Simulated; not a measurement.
# Charge state 0 of Li_i (8-fold void) in Li9S3N (Pm-3m), part 2 of 2

Aim: the structure, spin and electronic states of Li_i (8-fold void) in Li9S3N (Pm-3m) with charge 0. The model is a cell of 104 host atoms with 1 Li put in.

Plane-wave PAW DFT, PBEsol; relaxation and single points of a defect supercell.

So far: The starting structure; Relaxation, PBEsol.

## (3) Levels and charges at this geometry

Level of this step: plane-wave PAW DFT, PBEsol; single point of a neutral defect supercell on the structure relaxed with PBEsol.

The relaxed structure is kept and the sampling changed to a 2×2×2 shifted mesh. This run also reports how far each state near the gap is spread, and the spin density at the nuclei.

The sampling is now a 2×2×2 shifted mesh.

Input file q0_M1.point/input.yaml:

```yaml
crystal:
  checkpoint: "../q0_M1.relax.run"
  host: checkpoint
basis:
  ecutwfc: 420
  xc_grid: 2
hamiltonian:
  xc: pbesol
kpoints:
  mp_grid: { grid: [2, 2, 2], shift: [0.5, 0.5, 0.5] }
magnetization:
  spin_polarized: true
  initial_magnetization: 1
  spin_locking: { lock_magnetization: hard }
scf:
  occupations: { method: fermi_dirac, width: 0.01 }
  max_iter: 60
output:
  forces: true
  eigenvalues: true
  charged_corrections:
    epsilon: 4.54
    static_epsilon: 11.18
    defect_position: [0.0, 0.0, 0.25]
  eigenstates: { localisation: true }
  populations: true
  efg: {}
checkpoint:
  read: "../q0_M1.relax.run"
  write: "../q0_M1.point.run"
  compress: false
  write_wavefunctions: false
  write_every: 100000
```

Command:

```bash
> dft run input.yaml --threads 4 --pin off --max-ram 7536MiB --backend cpu --events-out ev --progress --plain --runs-dir out
```

Numbers of over 12 decimals in the logs are rounded to 6 here.

The program printed:

```text
[...]
crystal.checkpoint: the structure is that of <dir>, a `relax` run, at its step 5: its result, under pbesol at a charge of 0 e; 105 atoms read, 0 with a starting moment; crystal.structure_sha256 for this input is
[...]
Crystal: 105 atoms, lattice volume = 1298.402 Å³
Basis set: ecut = 420 eV, 25413 PW (Γ), exchange–correlation on 150×150×150 points (8 copies of the dense FFT grid, shifted against one another)
Bands: 307, of which v1, the nominal top of the filled ones, is band 202 counted from 1 (201 counted from 0)
Symmetry: 1 space group operations
[...]
k-points: 4 of 8 (time reversal used)
[...]
Stability of the state it starts from, as read at its close in the collinear treatment: not read negative (Ritz values of 1 − χ₀K, real part plus size of imaginary part, from 1.1 to 1.4, by its mixing steps under no symmetry); [...]
Starting moments: Σ|m| = 1 μB on 105 of 105 sites; this step starts from the density that it was given
[...]
iter 1 solved again at ethr=3.29e-7 eV; its pass at ethr=3.10e-3 eV (dr2=1.32e-3 eV) is discarded
[...]
SCF iter   7: F=-39193.400761 eV  HF=-39193.400761 eV  |F-HF|=8.15e-10  |Δ(HF+E_count)|=   1.39e-9  Δρ=1.83e-7 (↑1.83e-7 ↓1.77e-7)  dr2=2.05e-9  dr2_m=8.57e-11  M=1.000 μB ∫|m|=1.191 μB  ethr=1.08e-11  ⟨swp⟩=3.0  Hψ=4284  notcnv=0
SCF 1 converged in 7 iterations: F = -39193.400761 eV  dr2 = 2.05e-9
[...]
SCF converged after 7 iterations
[...]
Magnetization: 1.0000 μB (202.0000 up, 201.0000 down)
Absolute magnetization: 1.1909 μB (∫|ρ↑−ρ↓|, with the PAW one-centre terms)
[...]
Per-site moments (μB) at R_I (Å): [(0.00187559, 0.841112), (0.00155327, 0.838685), (0.00189462, 0.842670), [... 102 left out ...]
Free energy (F): -39193.400761 eV
[...]
Internal energy: -39193.399546 eV  (E = F + TS)
E sigma→0 (E₀):  -39193.400154 eV
Entropy (-TS):   -0.001214 eV (-0.012 meV/atom)
Fermi energy:    6.576045 (↑ 6.576077, ↓ 5.165905) eV
[...]
--- Forces (eV/Å), atoms counted from 1 ---
  atom   1  Li    -0.00978225    -0.00530534    -0.00408788
  atom   2  Li    -0.00922699    -0.00743539    -0.00866017
  [... 6 atoms left out ...]
  atom   9  Li     0.00161162     0.01228925     0.00313361
  [... 1 atom left out ...]
  atom  11  S     -0.00628964     0.01005918    -0.01027919
  [... 18 atoms left out ...]
  atom  30  Li     0.01421650     0.00789525     0.00902476
  [... 3 atoms left out ...]
  atom  34  Li    -0.00000376    -0.00916283    -0.00155778
  [... 18 atoms left out ...]
  atom  53  Li    -0.01257628    -0.00883336    -0.00716218
  [... 3 atoms left out ...]
  atom  57  Li     0.00442767     0.00924772    -0.00207737
  [... 23 atoms left out ...]
  atom  81  Li     0.00724497     0.00663375     0.01086869
  [... 2 atoms left out ...]
  atom  84  Li    -0.00124661    -0.01340320    -0.00706042
  [... 20 atoms left out ...]
  atom 105  Li    -0.00143220     0.00266314    -0.00377623
  max |Σ_I F_I| component: 3.67e-6 eV/Å
--- PAW observables at the nuclei: V_zz in 10²¹ V/m², potentials from the cell's mean, atoms counted from 1 ---
  [... 2 lines on atoms farther from the defect left out ...]
  atom   2  Li V_zz =    -0.282086   η = 0.0930   by run symmetry: allowed
            electrostatic potential = -166.085907 V   contact ρ = 93.147707 e/Å³   contact ρ_s (e/Å³): all electrons +0.000513, valence +0.000632
  [... 12 lines on atoms farther from the defect left out ...]
  atom   9  Li V_zz =    -0.284816   η = 0.0911   by run symmetry: allowed
[...]
atom  11  S  V_zz =    -1.234689   η = 0.5023   by run symmetry: allowed
[...]
atom  30  Li V_zz =    -0.287297   η = 0.1094   by run symmetry: allowed
[...]
atom  34  Li V_zz =    -0.285370   η = 0.1010   by run symmetry: allowed
[...]
atom  53  Li V_zz =    -0.286576   η = 0.1102   by run symmetry: allowed
[...]
atom  57  Li V_zz =    -0.284094   η = 0.0967   by run symmetry: allowed
[...]
atom  81  Li V_zz =    -0.282059   η = 0.0942   by run symmetry: allowed
[...]
atom  84  Li V_zz =    -0.284044   η = 0.0865   by run symmetry: allowed
[...]
atom 105  Li V_zz =    +0.005324   η = 0.7439   by run symmetry: allowed
[...]
--- Band table (eV; the first three rows and the last of 8) ---
[...]
[... further k-points left out ...]
--- Löwdin populations: 105 sites ---
  site symbol       q [e]    m [muB]
     0     Li      2.3628     0.0041
     1     Li      2.3698     0.0065
  [... 6 atoms left out ...]
     8     Li      2.3697     0.0065
  [... 1 atom left out ...]
    10      S      7.0722    -0.0008
  [... 18 atoms left out ...]
    29     Li      2.3694     0.0064
  [... 3 atoms left out ...]
    33     Li      2.3696     0.0065
  [... 18 atoms left out ...]
    52     Li      2.3695     0.0064
  [... 3 atoms left out ...]
    56     Li      2.3696     0.0064
  [... 23 atoms left out ...]
    80     Li      2.3698     0.0065
  [... 2 atoms left out ...]
    83     Li      2.3696     0.0065
  [... 20 atoms left out ...]
   104     Li      2.4391     0.0673
  spilling = 0.017543 (of n_electrons = 403.000000)
```

Wall time 7.3 min (4 threads of Arm Neoverse V1, shared host); peak memory 5 GiB; 27 min of CPU time.

The column dr2 measures how far the density is from self-consistency, as an energy; F and HF (Harris–Foulkes) agree once it is small.

Under PBEsol at a 2×2×2 shifted mesh the largest force component on this structure is 0.01 eV/Å.

From eigenstates.tsv, first k-point; energies on the run's zero. The participation number counts the atoms that a state is spread over, of 105; bands count from 0.

| spin | band | energy (eV) | occupation | participation | largest share on | share |
| --- | --- | --- | --- | --- | --- | --- |
| down | 195 | 3.521 | 1.00 | 14.9 | N39 | 0.14 |
| down | 196 | 3.537 | 1.00 | 17.1 | N104 | 0.14 |
| down | 197 | 3.581 | 1.00 | 12.9 | N91 | 0.15 |
| down | 198 | 3.590 | 1.00 | 11.7 | N91 | 0.17 |
| down | 199 | 3.648 | 1.00 | 20.8 | N104 | 0.10 |
| down | 200 | 3.655 | 1.00 | 21.6 | N65 | 0.10 |
| down | 201 | 6.673 | 0.00 | 89.7 | Li30 | 0.02 |
| down | 202 | 6.705 | 0.00 | 89.3 | Li105 | 0.02 |
| down | 203 | 7.084 | 0.00 | 53.6 | Li59 | 0.04 |
| down | 204 | 7.506 | 0.00 | 86.9 | Li97 | 0.02 |
| down | 205 | 7.545 | 0.00 | 98.8 | Li81 | 0.01 |
| up | 196 | 3.536 | 1.00 | 17.0 | N104 | 0.14 |
| up | 197 | 3.578 | 1.00 | 12.5 | N91 | 0.16 |
| up | 198 | 3.590 | 1.00 | 12.2 | N91 | 0.16 |
| up | 199 | 3.644 | 1.00 | 21.0 | N104 | 0.11 |
| up | 200 | 3.656 | 1.00 | 21.7 | N65 | 0.10 |
| up | 201 | 6.529 | 0.99 | 89.2 | Li105 | 0.02 |
| up | 202 | 6.622 | 0.01 | 91.2 | Li30 | 0.02 |
| up | 203 | 7.051 | 0.00 | 59.1 | Li59 | 0.04 |
| up | 204 | 7.363 | 0.00 | 79.8 | Li97 | 0.02 |
| up | 205 | 7.450 | 0.00 | 96.1 | Li8 | 0.02 |
| up | 206 | 7.499 | 0.00 | 99.0 | Li61 | 0.01 |

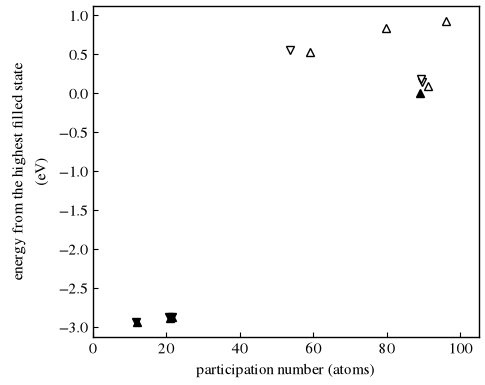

States next to the filling edge at the first k-point: energy against spread. Filled marks are occupied, open marks empty; triangles up and down are the spins.

Under PBEsol at the first k-point of a 2×2×2 shifted mesh, the highest filled state is spin up, spread over 89 of 105 atoms, and the lowest empty one, 0.09 eV above it, is spin up, spread over 91 of 105 atoms.

Löwdin populations of the atoms near the centre, and their excess over far atoms of the same element, which can also hold differences between inequivalent host sites (the log counts sites from 0):

| atom | distance from the centre (Å) | electrons | excess |
| --- | --- | --- | --- |
| Li105 | 0.01 | 2.439 | 0.076 |
| Li81 | 2.43 | 2.370 | 0.007 |
| Li53 | 2.43 | 2.369 | 0.007 |
| Li57 | 2.43 | 2.370 | 0.007 |
| Li9 | 2.43 | 2.370 | 0.007 |
| Li84 | 2.43 | 2.370 | 0.007 |
| Li2 | 2.43 | 2.370 | 0.007 |
| Li34 | 2.43 | 2.370 | 0.007 |

The atoms' spheres hold 0.12 of the 1 μB, none over 0.02 μB.

Isotropic hyperfine couplings from the contact spin densities (Fermi contact term with core polarisation, no dipolar part), the largest:

| atom | isotope | distance from the centre (Å) | contact spin density (e/Å³) | A (MHz) |
| --- | --- | --- | --- | --- |
| Li105 | 7Li | 0.01 | 0.0922 | 23.7 |
| S36 | 33S | 4.75 | 0.348 | 17.7 |
| S88 | 33S | 4.75 | 0.348 | 17.7 |
| S23 | 33S | 4.75 | 0.348 | 17.7 |
| S75 | 33S | 4.74 | 0.348 | 17.7 |
| S10 | 33S | 4.75 | 0.347 | 17.7 |
| S62 | 33S | 4.75 | 0.347 | 17.7 |
| S49 | 33S | 4.75 | 0.347 | 17.6 |
| S101 | 33S | 4.75 | 0.347 | 17.6 |
| S50 | 33S | 6.10 | 0.305 | 15.5 |

From the caveats of place-levels on the PBEsol run of this state at a 2×2×2 shifted mesh, each cut to its opening words:

- charge 0 (1 μB): a band-filling correction moves a carrier to the host's band edge, which changes its energy by -0.253 eV
- charge 0 (1 μB): its displacements don't fall off away from the defect: farther atoms stand 0.023 Å off the host's places

## (4) Outcome

```json
{"charge": "0", "total moment": "1.00 μB, locked in the input", "energy gained in the first finished relaxation of this state as set up": "1.30 eV, from the start as set up", "largest displacement from the places given at the start": "0.16 Å", "neighbours of Li105": "Li 2.43, Li 2.43, Li 2.43, Li 2.43, Li 2.43, Li 2.43, Li 2.43, Li 2.43 Å", "highest filled state at the first k-point": "spin up, spread over 89 of 105 atoms", "lowest empty state at the first k-point": "0.09 eV above it, spin up, spread over 91 of 105 atoms"}
```

What this shows: At charge 0 the cell relaxes by 1.30 eV from its start (a figure that depends in part on that start) in its first finished relaxation; after the last one (PBEsol) atoms stand up to 0.16 Å from the places given at the start; at the first k-point the highest filled state is spread over 89 of 105 atoms and the lowest empty one lies 0.09 eV above it. place-levels (PBEsol) holds charge 0 at 1 μB, and puts (+1/0) at 2.44 eV (with band filling) and (0/−1) at 2.45 eV (with band filling) above the valence top, with a gap of 2.37 eV. The energy fell by 1.300 eV from the randomly displaced start; against the sites as typed, Li30 ends farthest off, by 0.16 Å, once the mean shift is taken out. Under PBEsol at a 2×2×2 shifted mesh, the place-levels run that reads this state adds a band-filling term of -0.25 eV, which it does where it finds carriers beyond a band edge of the host. Under PBEsol the spin or a carrier reads as spread out; as far as it is, those hyperfine couplings shrink as the cell grows and aren't those of a centre alone. Keep in mind: PBEsol makes the gap too small and tends to spread out bound carriers.

[Logs are printed without paths, hosts, clocks, repeated set-up lines and the standing remarks that a program may print on its own settings, such as how far it seeks lower states.]

[Hosts, paths, dates, database ids (printed as entryN), source tags and the programs' standing remarks are cut or masked in the printed files.]

[A defect's name tells the site on which it was built; relaxed atoms can leave that site.]

[For some hosts the program warned that the k-mesh of the response run may be too coarse for force constants and the static dielectric constant; such warnings are not shown here.]
